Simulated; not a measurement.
# GaP (F-43m): heat capacity C_V against temperature, fitted and tested on a withheld row

System: GaP (F-43m), 1 Ga and 1 P in the cell. Cell as run: a = 3.812, b = 3.812, c = 3.812 Å, angles 60.0, 60.0, 60.0°, 2 atoms. From the study “GaP (F-43m): from the cell to its phonons”.

Method: DFT LDA, scalar-relativistic, plane waves, PAW; PAW set soft_1. Settings shared by all rows: cutoff 420 eV, 12×12×12 k-mesh, 4×4×4 q-mesh, fixed occupations, PAW set soft 1. The program's warnings: phonon interpolation lacks quadrupole term. Without the field, the optical modes at Γ form one degenerate level at 365 cm⁻¹. With the macroscopic field of the longitudinal modes the top of the zone-centre spectrum lies at 395 cm⁻¹, against 365 cm⁻¹ without it. The tensors are the static, non-resonant ones, while 532 nm light (2.33 eV) lies above the computed gap.

Harmonic thermodynamic functions per atom, from the density of states. Interpolated from a 4×4×4 q mesh.

The table, with one value held back:

| temperature (K) | heat capacity C_V (J/mol-atom/K) |
| --- | --- |
| 0 | 0.00 |
| 50 | 4.77 |
| 100 | 10.91 |
| 200 | 18.64 |
| 300 | 21.69 |
| 400 | 23.01 |
| 500 | 23.67 |
| 600 | ? |
| 700 | 24.28 |
| 800 | 24.43 |
| 900 | 24.54 |
| 1000 | 24.61 |

Q: Choose a law, fit it, and give the withheld heat capacity C_V (temperature = 600 K).

**Law.** At high temperature the harmonic heat capacity approaches 3R as C_V = 3R (1 − Θ²/20T² + b/T⁴), a parabola in 1/T², with Θ the second-moment Debye temperature. Only rows above 0.85 × 3R are used. In symbols, C_V = c0 + c1 w + c2 w², w = 10⁴/T², with heat capacity C_V in J/mol-atom/K.

**Fit.** Least squares on 7 rows gives c0 = 24.9388, c1 = -33.0163 and c2 = 34.013.

| temperature (K) | w | computed | fit | computed − fit |
| --- | --- | --- | --- | --- |
| 300 | 0.11111 | 21.69 | 21.690 | 0.000 |
| 400 | 0.0625 | 23.01 | 23.008 | 0.002 |
| 500 | 0.04 | 23.67 | 23.673 | -0.003 |
| 700 | 0.020408 | 24.28 | 24.279 | 0.001 |
| 800 | 0.015625 | 24.43 | 24.431 | -0.001 |
| 900 | 0.012346 | 24.54 | 24.536 | 0.004 |
| 1000 | 0.01 | 24.61 | 24.612 | -0.002 |

The intercept, 24.94, stands against 3R = 24.94 J/(mol K). From the linear term, Θ = √(−20 × 10⁴ c1 / c0) = 515 K.

**Prediction.** At temperature = 600 K, w = 0.027778, so the law predicts 24.048 J/mol-atom/K. The computed value is 24.04 J/mol-atom/K, 0.008 below the prediction (under 0.1 % of it). The row lies between fitted rows, so this is an interpolation. The miss is 3.9 times the rms residual of the fit, 0.002.

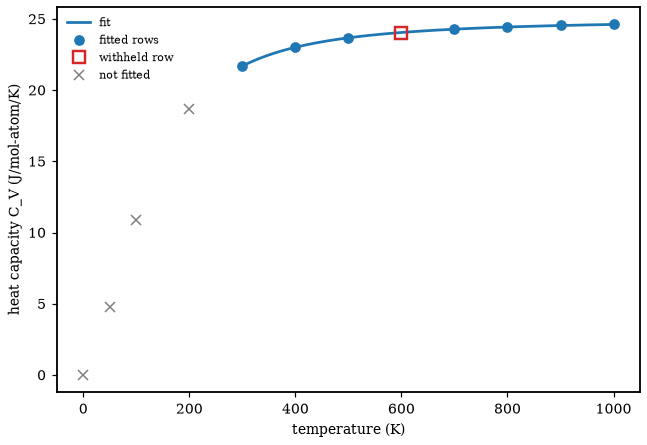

The rows, the fitted law and the withheld row.

The run (DFPT phonons, LDA, GaP, 2 atoms, k-mesh 12×12×12, cutoff 420 eV, q-mesh 4×4×4) took 3.1 min on 4 threads of Arm Neoverse V1, shared host.

[Hosts, paths, dates, database ids (printed as entryN), source tags and the programs' standing remarks are cut or masked in the printed files.]
